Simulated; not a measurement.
**CsH: what the functional changes**

How much do pressure and electronic structure of CsH hang on the functional? The cell is held and solved under LDA, PBEsol, r²SCAN. Some runs scale the volume too.

Computed with an electronic-structure code (DFT, scalar-relativistic, functionals as named in each step, unless a step's input says otherwise).

## Step 1: Starting point

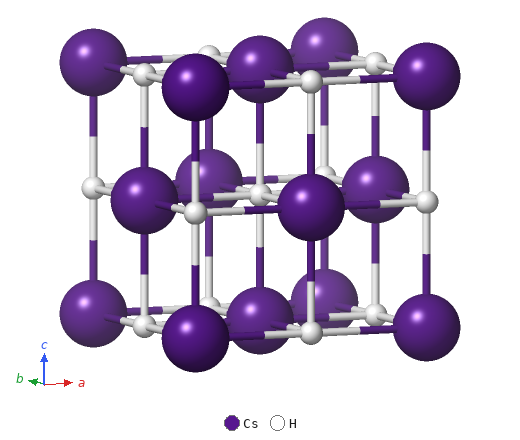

The starting structure, seen slightly off an axis (caesium purple, hydrogen white). Atoms on the faces are drawn again on the opposite ones. The cell drawn here is the conventional one.

Structure file:

```xyz
2
Lattice="0.0000 3.1880 3.1880 3.1880 0.0000 3.1880 3.1880 3.1880 0.0000" Properties=species:S:1:pos:R:3 pbc="T T T"
Cs    0.0000    0.0000    0.0000
H     3.1880    3.1880    3.1880
```

Atoms are numbered in the order of the input: Cs1, H2.

## Step 2: LDA, LAPW

The input, input.yaml:

```yaml
crystal:
  lattice:
    - [0.0, 3.188, 3.188]
    - [3.188, 0.0, 3.188]
    - [3.188, 3.188, 0.0]
  atoms:
    - { symbol: Cs, position: [0.0, 0.0, 0.0] }
    - { symbol: H, position: [0.5, 0.5, 0.5] }
kpoints:
  mp_grid: { grid: [8, 8, 8] }
  band_path:
    path:
      - [0.0, 0.0, 0.0]
      - [0.5, 0.0, 0.5]
      - [0.625, 0.25, 0.625]
      - [0.375, 0.375, 0.75]
      - [0.0, 0.0, 0.0]
      - [0.5, 0.5, 0.5]
      - [0.5, 0.25, 0.75]
      - [0.5, 0.0, 0.5]
    npoints: 5
scf:
  occupations: { method: fermi_dirac, width: 0.03 }
hamiltonian:
  xc: lda
  pseudopotentials: { kind: all_electron, lapw: { basis_error: 0.0005 } }
output:
  forces: true
  stress: true
  eigenvalues: true
```

Command:

```console
$ dft run input.yaml --threads 1 --pin off --max-ram 2048MiB --backend cpu --events-out ev --progress --plain --runs-dir out
```

The program printed (excerpt; [...] marks lines left out):

```text
LAPW: plane waves up to 5.325 Å⁻¹, error target 5.0e-4 eV per atom; small_component_spin mean_spin; H in spheres of 1.281 Å, 1 of its electrons in bands, Dirac shells []; Cs in spheres of 1.907 Å, 25 of its electrons in bands, Dirac shells []
[...]
Pseudopotentials: kind: all_electron
Pseudopotential: Cs, LAPW, valence charge 25, Koelling and Harmon's equation, gaussian nucleus
Pseudopotential: H, LAPW, valence charge 1, Koelling and Harmon's equation, gaussian nucleus
Functional definition: SPW92
[...]
Crystal: 2 atoms, lattice volume = 64.801 Å³
Basis set: ecut = 108.02651256273441 eV, 169 PW (Γ), exchange–correlation at level 2
Bands: 17, of which v1, the nominal top of the filled ones, is band 13 counted from 1 (12 counted from 0)
Symmetry: 48 space group operations
Space group: Fm-3m (ITA 225), of the structure as read, at distance tolerance 4.0e-5 Å
k-points: 29 of 512
[...]
SCF iter   1: F=—  HF=-211736.644181 eV  |F-HF|=—  |Δ(HF+E_count)|=         —  Δρ=2.53e-2  dr2=1.01e0  ethr=3.89e-3  ⟨swp⟩=2.2  Hψ=3125  notcnv=0
[...]
the basis was enlarged: its passes take 172.7 KiB over the memory plan, 1 of 1 planned eigensolver slots
[...]
SCF iter   6: F=-211735.858793 eV  HF=-211735.858793 eV  |F-HF|=2.56e-9  |Δ(HF+E_count)|=   6.05e-7  Δρ=3.81e-6  dr2=1.83e-8  ethr=4.90e-9  ⟨swp⟩=3.0  Hψ=1624  notcnv=0
[...]
the search or the solves at the SCF's close seem to have found levels that the self-consistency loop had missed (the run counts 1). By its estimate they hold under 1e-12 electrons; where the run keeps them, the occupations were computed again with them
NSCF: frozen V_eff on 36 k-points
SCF converged after 6 iterations
Free energy (F): -211735.858793 eV
[...]
E sigma→0 (E₀):  -211735.858793 eV
Fermi energy:    5.999263 eV
[...]
--- Forces (eV/Å), atoms counted from 1 ---
  atom   1  Cs    -0.00000000     0.00000000     0.00000000
  atom   2  H      0.00000000    -0.00000000     0.00000000
[...]
--- Stress (GPa, compression-positive) ---
       -1.251343       0.000000      -0.000000
        0.000000      -1.251343       0.000000
       -0.000000       0.000000      -1.251343
  P = ⅓ Tr σ = -1.2513 GPa (-12.513 kbar)
--- Band table (eV; the first three rows and the last of 29) ---
  k-point 0: bands = ["-149.8492", "-149.8492", "-149.8492", "-63.7067", "-63.7067", "-63.7067", "-63.7025", "-63.7025", "-16.4821", "-2.8644", "-2.8644", "-2.8644", "3.1597", "10.0333", "10.0333", "10.0333", "10.6895"]
[...]
```

Wall time 2 s (1 thread, shared host).

Read from it: pressure -1.25 GPa; gap 1.95 eV, direct at L.

## Step 3: LDA, PAW

Changes to input.yaml since step 2:

```diff
@@ -25,3 +25,3 @@
   xc: lda
-  pseudopotentials: { kind: all_electron, lapw: { basis_error: 0.0005 } }
+  pseudopotentials: { kind: paw }
 output:
@@ -30 +30,2 @@
   eigenvalues: true
+  efg: { contact_densities: true }
```

Command:

```console
$ dft run input.yaml --threads 1 --pin off --max-ram 2048MiB --backend cpu --events-out ev --progress --plain --runs-dir out
```

The program printed (excerpt; [...] marks lines left out):

```text
Cs: output.efg is read without spin–orbit coupling, which moves field gradients at and beside such atoms by some per cent and up to a factor of two; PAW files take it under magnetization.noncollinear and magnetization.spin_orbit
[...]
Pseudopotentials: kind: paw
Pseudopotential: Cs, paw, valence charge 9, recommended cutoff 420 eV (normal)
Pseudopotential: H, paw, valence charge 1, recommended cutoff 420 eV (normal)
[... 1 set-up line as earlier in the session ...]
[...]
Crystal: 2 atoms, lattice volume = 64.801 Å³
Basis set: ecut = 420 eV, 1243 PW (Γ)
Bands: 9, of which v1, the nominal top of the filled ones, is band 5 counted from 1 (4 counted from 0)
[... 2 set-up lines as earlier in the session ...]
k-points: 29 of 512
[...]
E sigma→0 (E₀):  -5520.891171 eV
Fermi energy:    4.067588 eV
[...]
--- Forces (eV/Å), atoms counted from 1 ---
  atom   1  Cs     0.00000000     0.00000000     0.00000000
  atom   2  H      0.00000000     0.00000000     0.00000000
[...]
--- Stress (GPa, compression-positive) ---
       -1.251817      -0.000000       0.000000
       -0.000000      -1.251817      -0.000000
        0.000000       0.000000      -1.251817
  P = ⅓ Tr σ = -1.2518 GPa (-12.518 kbar)
--- PAW observables at the nuclei: V_zz in 10²¹ V/m², potentials from the cell's mean, atoms counted from 1 ---
  atom   1  Cs V_zz =    +0.000000   η = 0.0000   by run symmetry: forbidden
            electrostatic potential = -9372.085161 V   contact ρ = 1893250.086775 e/Å³
  atom   2  H  V_zz =    -0.000000   η = 0.0000   by run symmetry: forbidden
            electrostatic potential = -40.902076 V   contact ρ = 2.376923 e/Å³
--- Band table (eV; the first three rows and the last of 29) ---
  k-point 0: bands = ["-18.4152", "-4.7951", "-4.7951", "-4.7951", "1.2278", "8.1024", "8.1024", "8.1024", "8.7589"]
[...]
```

It took 1.8 s on 1 thread, shared host.

This run gives: pressure -1.25 GPa; gap 1.95 eV, direct at L.

## Step 4: PBEsol, LAPW

Changes to input.yaml since step 3:

```diff
@@ -24,4 +24,4 @@
 hamiltonian:
-  xc: lda
-  pseudopotentials: { kind: paw }
+  xc: pbesol
+  pseudopotentials: { kind: all_electron, lapw: { basis_error: 0.0005 } }
 output:
@@ -30,2 +30 @@
   eigenvalues: true
-  efg: { contact_densities: true }
```

Command:

```console
$ dft run input.yaml --threads 1 --pin off --max-ram 2048MiB --backend cpu --events-out ev --progress --plain --runs-dir out
```

The program printed (excerpt; [...] marks lines left out):

```text
LAPW: plane waves up to 5.336 Å⁻¹, error target 5.0e-4 eV per atom; small_component_spin mean_spin; H in spheres of 1.285 Å, 1 of its electrons in bands, Dirac shells []; Cs in spheres of 1.903 Å, 25 of its electrons in bands, Dirac shells []
[...]
[... 3 set-up lines as earlier in the session ...]
Functional definition: PBEsol
[...]
Crystal: 2 atoms, lattice volume = 64.801 Å³
Basis set: ecut = 108.47613964772438 eV, 169 PW (Γ), exchange–correlation at level 2
Bands: 17, of which v1, the nominal top of the filled ones, is band 13 counted from 1 (12 counted from 0)
[... 2 set-up lines as earlier in the session ...]
k-points: 29 of 512
[...]
SCF iter   6: F=-211816.608256 eV  HF=-211816.608256 eV  |F-HF|=2.35e-7  |Δ(HF+E_count)|=   7.22e-6  Δρ=7.84e-6  dr2=7.60e-8  ethr=1.63e-8  ⟨swp⟩=3.0  Hψ=1687  notcnv=0
[...]
NSCF: frozen V_eff on 36 k-points
SCF converged after 6 iterations
Free energy (F): -211816.608256 eV
[...]
E sigma→0 (E₀):  -211816.608256 eV
Fermi energy:    6.235717 eV
[...]
--- Forces (eV/Å), atoms counted from 1 ---
  atom   1  Cs     0.00000000    -0.00000000     0.00000000
  atom   2  H      0.00000000    -0.00000000     0.00000000
[...]
--- Stress (GPa, compression-positive) ---
       -0.523293       0.000000       0.000000
        0.000000      -0.523293       0.000000
        0.000000       0.000000      -0.523293
  P = ⅓ Tr σ = -0.5233 GPa (-5.233 kbar)
--- Band table (eV; the first three rows and the last of 29) ---
  k-point 0: bands = ["-149.8956", "-149.8956", "-149.8956", "-63.5611", "-63.5611", "-63.5611", "-63.5569", "-63.5569", "-16.2820", "-2.7196", "-2.7196", "-2.7196", "3.3856", "10.3014", "10.3014", "10.3014", "10.9747"]
[...]
```

It took 2 s on 1 thread, shared host.

Result: pressure -0.52 GPa; gap 2.15 eV, direct at L.

## Step 5: PBEsol, PAW

Changes to input.yaml since step 4:

```diff
@@ -25,3 +25,3 @@
   xc: pbesol
-  pseudopotentials: { kind: all_electron, lapw: { basis_error: 0.0005 } }
+  pseudopotentials: { kind: paw }
 output:
@@ -30 +30,2 @@
   eigenvalues: true
+  efg: { contact_densities: true }
```

Command:

```console
$ dft run input.yaml --threads 1 --pin off --max-ram 2048MiB --backend cpu --events-out ev --progress --plain --runs-dir out
```

The program printed (excerpt; [...] marks lines left out):

```text
Cs: output.efg is read without spin–orbit coupling, which moves field gradients at and beside such atoms by some per cent and up to a factor of two; PAW files take it under magnetization.noncollinear and magnetization.spin_orbit
[...]
[... 4 set-up lines as earlier in the session ...]
[...]
Crystal: 2 atoms, lattice volume = 64.801 Å³
Basis set: ecut = 420 eV, 1243 PW (Γ), exchange–correlation on 64×64×64 points (8 copies of the dense FFT grid, shifted against one another)
Bands: 9, of which v1, the nominal top of the filled ones, is band 5 counted from 1 (4 counted from 0)
[... 2 set-up lines as earlier in the session ...]
k-points: 29 of 512
[...]
E sigma→0 (E₀):  -5601.793542 eV
Fermi energy:    4.305912 eV
[...]
--- Forces (eV/Å), atoms counted from 1 ---
  atom   1  Cs     0.00000000     0.00000000    -0.00000000
  atom   2  H      0.00000000    -0.00000000    -0.00000000
[...]
--- Stress (GPa, compression-positive) ---
       -0.523244       0.000000      -0.000000
       -0.000000      -0.523244       0.000000
        0.000000      -0.000000      -0.523244
  P = ⅓ Tr σ = -0.5232 GPa (-5.232 kbar)
--- PAW observables at the nuclei: V_zz in 10²¹ V/m², potentials from the cell's mean, atoms counted from 1 ---
  atom   1  Cs V_zz =    +0.000000   η = 0.0000   by run symmetry: forbidden
            electrostatic potential = -9371.789230 V   contact ρ = 1897992.157875 e/Å³
  atom   2  H  V_zz =    -0.000000   η = 0.0000   by run symmetry: forbidden
            electrostatic potential = -41.333022 V   contact ρ = 2.442967 e/Å³
--- Band table (eV; the first three rows and the last of 29) ---
  k-point 0: bands = ["-18.2119", "-4.6491", "-4.6491", "-4.6491", "1.4556", "8.3716", "8.3716", "8.3716", "9.0462"]
[...]
```

Run time: 1.9 s. Hardware: 1 thread, shared host.

This run gives: pressure -0.52 GPa; gap 2.15 eV, direct at L.

## Step 6: r²SCAN, LAPW

Changes to input.yaml since step 5:

```diff
@@ -24,4 +24,4 @@
 hamiltonian:
-  xc: pbesol
-  pseudopotentials: { kind: paw }
+  xc: r2scan
+  pseudopotentials: { kind: all_electron, lapw: { basis_error: 0.0005 } }
 output:
@@ -30,2 +30 @@
   eigenvalues: true
-  efg: { contact_densities: true }
```

Command:

```console
$ dft run input.yaml --threads 1 --pin off --max-ram 2048MiB --backend cpu --events-out ev --progress --plain --runs-dir out
```

The program printed (excerpt; [...] marks lines left out):

```text
LAPW: plane waves up to 5.360 Å⁻¹, error target 5.0e-4 eV per atom; small_component_spin mean_spin; H in spheres of 1.293 Å, 1 of its electrons in bands, Dirac shells []; Cs in spheres of 1.895 Å, 25 of its electrons in bands, Dirac shells []
[...]
[... 3 set-up lines as earlier in the session ...]
Functional definition: r2SCAN
[...]
Crystal: 2 atoms, lattice volume = 64.801 Å³
Basis set: ecut = 109.45352569118424 eV, 169 PW (Γ), exchange–correlation at level 3
Bands: 17, of which v1, the nominal top of the filled ones, is band 13 counted from 1 (12 counted from 0)
[... 2 set-up lines as earlier in the session ...]
k-points: 29 of 512
[...]
SCF iter   7: F=-211929.702419 eV  HF=-211929.702419 eV  |F-HF|=8.00e-9  |Δ(HF+E_count)|=   5.81e-7  Δρ=8.37e-7  dr2=7.65e-10  dr2_τ=7.26e-10  ethr=1.32e-10  ⟨swp⟩=3.2  Hψ=1747  notcnv=0
[...]
NSCF: frozen V_eff on 36 k-points
SCF converged after 7 iterations
Free energy (F): -211929.702419 eV
[...]
E sigma→0 (E₀):  -211929.702419 eV
Fermi energy:    6.327602 eV
[...]
--- Forces (eV/Å), atoms counted from 1 ---
  atom   1  Cs    -0.00000000     0.00000000     0.00000000
  atom   2  H      0.00000000     0.00000000    -0.00000000
[...]
--- Stress (GPa, compression-positive) ---
        0.014777       0.000000      -0.000000
        0.000000       0.014777       0.000000
       -0.000000       0.000000       0.014777
  P = ⅓ Tr σ = 0.0148 GPa (0.148 kbar)
--- Band table (eV; the first three rows and the last of 29) ---
  k-point 0: bands = ["-153.7773", "-153.7773", "-153.7773", "-65.0736", "-65.0736", "-65.0736", "-65.0689", "-65.0689", "-17.0677", "-3.1582", "-3.1582", "-3.1582", "3.3516", "10.6907", "10.6907", "10.6907", "11.3359"]
[...]
```

Run time: 2.9 s. Hardware: 1 thread, shared host.

Result: pressure 0.01 GPa; gap 2.68 eV, direct at L.

## Step 7: r²SCAN, PAW

Changes to input.yaml since step 6:

```diff
@@ -25,3 +25,3 @@
   xc: r2scan
-  pseudopotentials: { kind: all_electron, lapw: { basis_error: 0.0005 } }
+  pseudopotentials: { kind: paw }
 output:
@@ -30 +30,2 @@
   eigenvalues: true
+  efg: { contact_densities: true }
```

Command:

```console
$ dft run input.yaml --threads 1 --pin off --max-ram 2048MiB --backend cpu --events-out ev --progress --plain --runs-dir out
```

The program printed (excerpt; [...] marks lines left out):

```text
Cs: output.efg is read without spin–orbit coupling, which moves field gradients at and beside such atoms by some per cent and up to a factor of two; PAW files take it under magnetization.noncollinear and magnetization.spin_orbit
[...]
[... 1 set-up line as earlier in the session ...]
Pseudopotential: Cs, paw, valence charge 9, recommended cutoff 500 eV (meta_gga)
Pseudopotential: H, paw, valence charge 1, recommended cutoff 500 eV (meta_gga)
[... 1 set-up line as earlier in the session ...]
[...]
Crystal: 2 atoms, lattice volume = 64.801 Å³
Basis set: ecut = 500 eV, 1639 PW (Γ), exchange–correlation on 144×144×144 points (64 copies of the dense FFT grid, shifted against one another)
Bands: 9, of which v1, the nominal top of the filled ones, is band 5 counted from 1 (4 counted from 0)
[... 2 set-up lines as earlier in the session ...]
k-points: 29 of 512
[...]
E sigma→0 (E₀):  -5702.390688 eV
Fermi energy:    4.397447 eV
[...]
--- Forces (eV/Å), atoms counted from 1 ---
  atom   1  Cs    -0.00000000     0.00000000     0.00000000
  atom   2  H      0.00000000    -0.00000000     0.00000000
[...]
--- Stress (GPa, compression-positive) ---
        0.014430       0.000000      -0.000000
       -0.000000       0.014430      -0.000000
       -0.000000      -0.000000       0.014430
  P = ⅓ Tr σ = 0.0144 GPa (0.144 kbar)
--- PAW observables at the nuclei: V_zz in 10²¹ V/m², potentials from the cell's mean, atoms counted from 1 ---
  atom   1  Cs V_zz =    -0.000000   η = 0.0000   by run symmetry: forbidden
            electrostatic potential = -9370.992153 V   contact ρ = 1899497.221507 e/Å³
  atom   2  H  V_zz =    -0.000000   η = 0.0000   by run symmetry: forbidden
            electrostatic potential = -42.366676 V   contact ρ = 2.558129 e/Å³
--- Band table (eV; the first three rows and the last of 29) ---
  k-point 0: bands = ["-18.9909", "-5.0914", "-5.0914", "-5.0914", "1.4217", "8.7608", "8.7608", "8.7608", "9.4080"]
[...]
```

Run time: 3.7 s. Hardware: 1 thread, shared host.

In short: pressure 0.01 GPa; gap 2.68 eV, direct at L.

## Step 8: r²SCAN, LAPW, volume × 1.04

The input, input.yaml:

```yaml
crystal:
  lattice:
    - [0.0, 3.2299521794, 3.2299521794]
    - [3.2299521794, 0.0, 3.2299521794]
    - [3.2299521794, 3.2299521794, 0.0]
  atoms:
    - { symbol: Cs, position: [0.0, 0.0, 0.0] }
    - { symbol: H, position: [0.5, 0.5, 0.5] }
kpoints:
  mp_grid: { grid: [8, 8, 8] }
scf:
  occupations: { method: fermi_dirac, width: 0.03 }
hamiltonian:
  xc: r2scan
  pseudopotentials: { kind: all_electron, lapw: { basis_error: 0.0005 } }
output:
  forces: true
  stress: true
  eigenvalues: true
```

Command:

```console
$ dft run input.yaml --threads 1 --pin off --max-ram 2048MiB --backend cpu --events-out ev --progress --plain --runs-dir out
```

The program printed (excerpt; [...] marks lines left out):

```text
LAPW: plane waves up to 5.292 Å⁻¹, error target 5.0e-4 eV per atom; small_component_spin mean_spin; H in spheres of 1.315 Å, 1 of its electrons in bands, Dirac shells []; Cs in spheres of 1.915 Å, 25 of its electrons in bands, Dirac shells []
[...]
[... 4 set-up lines as earlier in the session ...]
[...]
Crystal: 2 atoms, lattice volume = 67.394 Å³
Basis set: ecut = 106.6942805590078 eV, 169 PW (Γ), exchange–correlation at level 3
Bands: 17, of which v1, the nominal top of the filled ones, is band 13 counted from 1 (12 counted from 0)
[... 1 set-up line as earlier in the session ...]
Space group: Fm-3m (ITA 225), of the structure as read, at distance tolerance 4.1e-5 Å
k-points: 29 of 512
[...]
SCF iter   7: F=-211929.699715 eV  HF=-211929.699715 eV  |F-HF|=8.32e-9  |Δ(HF+E_count)|=   5.53e-7  Δρ=6.89e-7  dr2=4.76e-10  dr2_τ=6.33e-10  ethr=1.80e-10  ⟨swp⟩=3.0  Hψ=1740  notcnv=0
[...]
SCF converged after 7 iterations
Free energy (F): -211929.699715 eV
[...]
E sigma→0 (E₀):  -211929.699715 eV
Fermi energy:    5.972262 eV
[...]
--- Forces (eV/Å), atoms counted from 1 ---
  atom   1  Cs     0.00000000     0.00000000     0.00000000
  atom   2  H      0.00000000    -0.00000000    -0.00000000
[...]
--- Stress (GPa, compression-positive) ---
       -0.339044       0.000000       0.000000
        0.000000      -0.339044      -0.000000
        0.000000      -0.000000      -0.339044
  P = ⅓ Tr σ = -0.3390 GPa (-3.390 kbar)
--- Band table (eV; the first three rows and the last of 29) ---
  k-point 0: bands = ["-154.1634", "-154.1634", "-154.1634", "-65.4592", "-65.4592", "-65.4592", "-65.4547", "-65.4547", "-17.4350", "-3.5634", "-3.5634", "-3.5634", "3.0535", "10.3138", "10.3138", "10.3138", "10.8148"]
[...]
```

It took 2.4 s on 1 thread, shared host.

Result: pressure -0.34 GPa; gap on the k mesh 2.72 eV.

## Step 9: r²SCAN, PAW, volume × 1.04

Changes to input.yaml since step 8:

```diff
@@ -14,3 +14,3 @@
   xc: r2scan
-  pseudopotentials: { kind: all_electron, lapw: { basis_error: 0.0005 } }
+  pseudopotentials: { kind: paw }
 output:
@@ -19 +19,2 @@
   eigenvalues: true
+  efg: { contact_densities: true }
```

Command:

```console
$ dft run input.yaml --threads 1 --pin off --max-ram 2048MiB --backend cpu --events-out ev --progress --plain --runs-dir out
```

The program printed (excerpt; [...] marks lines left out):

```text
Cs: output.efg is read without spin–orbit coupling, which moves field gradients at and beside such atoms by some per cent and up to a factor of two; PAW files take it under magnetization.noncollinear and magnetization.spin_orbit
[...]
[... 4 set-up lines as earlier in the session ...]
[...]
Crystal: 2 atoms, lattice volume = 67.394 Å³
Basis set: ecut = 500 eV, 1687 PW (Γ), exchange–correlation on 144×144×144 points (64 copies of the dense FFT grid, shifted against one another)
Bands: 9, of which v1, the nominal top of the filled ones, is band 5 counted from 1 (4 counted from 0)
[... 2 set-up lines as earlier in the session ...]
k-points: 29 of 512
[...]
E sigma→0 (E₀):  -5702.387970 eV
Fermi energy:    4.116331 eV
[...]
--- Forces (eV/Å), atoms counted from 1 ---
  atom   1  Cs    -0.00000000     0.00000000     0.00000000
  atom   2  H      0.00000000    -0.00000000    -0.00000000
[...]
--- Stress (GPa, compression-positive) ---
       -0.339550       0.000000       0.000000
        0.000000      -0.339550       0.000000
        0.000000      -0.000000      -0.339550
  P = ⅓ Tr σ = -0.3396 GPa (-3.396 kbar)
--- PAW observables at the nuclei: V_zz in 10²¹ V/m², potentials from the cell's mean, atoms counted from 1 ---
  atom   1  Cs V_zz =    +0.000000   η = 0.0000   by run symmetry: forbidden
            electrostatic potential = -9370.601251 V   contact ρ = 1899496.436437 e/Å³
  atom   2  H  V_zz =    +0.000000   η = 0.0000   by run symmetry: forbidden
            electrostatic potential = -41.956780 V   contact ρ = 2.537758 e/Å³
--- Band table (eV; the first three rows and the last of 29) ---
  k-point 0: bands = ["-19.2840", "-5.4224", "-5.4224", "-5.4224", "1.1979", "8.4581", "8.4581", "8.4581", "8.9610"]
[...]
```

Run time: 2.9 s. Hardware: 1 thread, shared host.

Read from it: pressure -0.34 GPa; gap on the k mesh 2.72 eV.

## Step 10: Comparison

| run | pressure (GPa) | gap on the k mesh (eV) | SCF cycles, all passes |
| --- | --- | --- | --- |
| LDA, LAPW | -1.25 | 1.95 | 6 |
| LDA, PAW | -1.25 | 1.95 | 6 |
| PBEsol, LAPW | -0.52 | 2.15 | 6 |
| PBEsol, PAW | -0.52 | 2.15 | 6 |
| r²SCAN, LAPW | 0.01 | 2.68 | 7 |
| r²SCAN, PAW | 0.01 | 2.68 | 6 |
| r²SCAN, LAPW, volume × 1.04 | -0.34 | 2.72 | 7 |
| r²SCAN, PAW, volume × 1.04 | -0.34 | 2.72 | 6 |

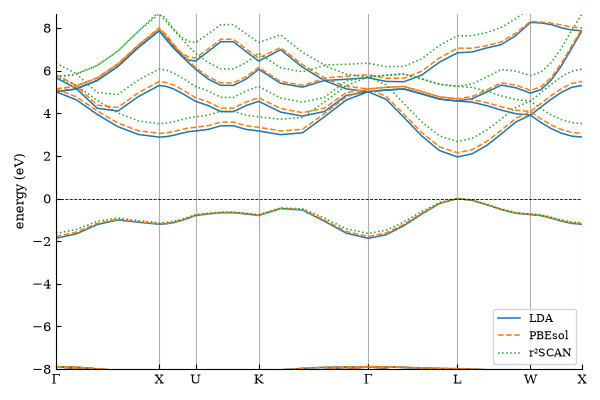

The leg U–K joins two equivalent points. Bands of 3 runs (LDA; PBEsol; r²SCAN) drawn together, counted from each run's valence-band top.

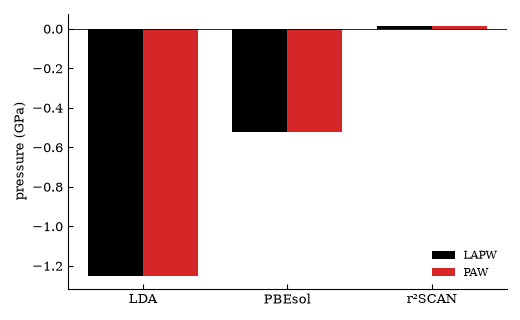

Pressure at the given cell by functional.

## Step 11: Outcome

| quantity | value |
| --- | --- |
| pressure, LDA (LAPW) | -1.25 GPa |
| pressure, PBEsol (LAPW) | -0.52 GPa |
| pressure, r²SCAN (LAPW) | 0.01 GPa |
| pressure, r²SCAN, LAPW, volume × 1.04 | -0.34 GPa |
| gap, LDA | 1.95 eV |
| gap, PBEsol | 2.15 eV |
| gap, r²SCAN | 2.68 eV |

**Reading.** At the same cell the pressure rises in the order LDA (-1.3 GPa) < PBEsol (-0.5 GPa) < r²SCAN (0.0 GPa) (LAPW): the lower it is, the smaller the cell that the functional wants. Gaps: LDA 1.95, PBEsol 2.15, r²SCAN 2.68 eV. These are Kohn-Sham gaps without spin-orbit coupling, though the cell holds Cs, where it can shift gaps by tenths of an eV. A straight line through the two r²SCAN volumes puts zero pressure near 32.45 Å³/atom. Over the pairs set side by side here (LDA, PBEsol, r²SCAN, r²SCAN), PAW stays within 0.01 GPa of LAPW. Spin-orbit coupling is left out, though the cell holds Cs; in elements this heavy it can shift bands and gaps by tenths of an eV.
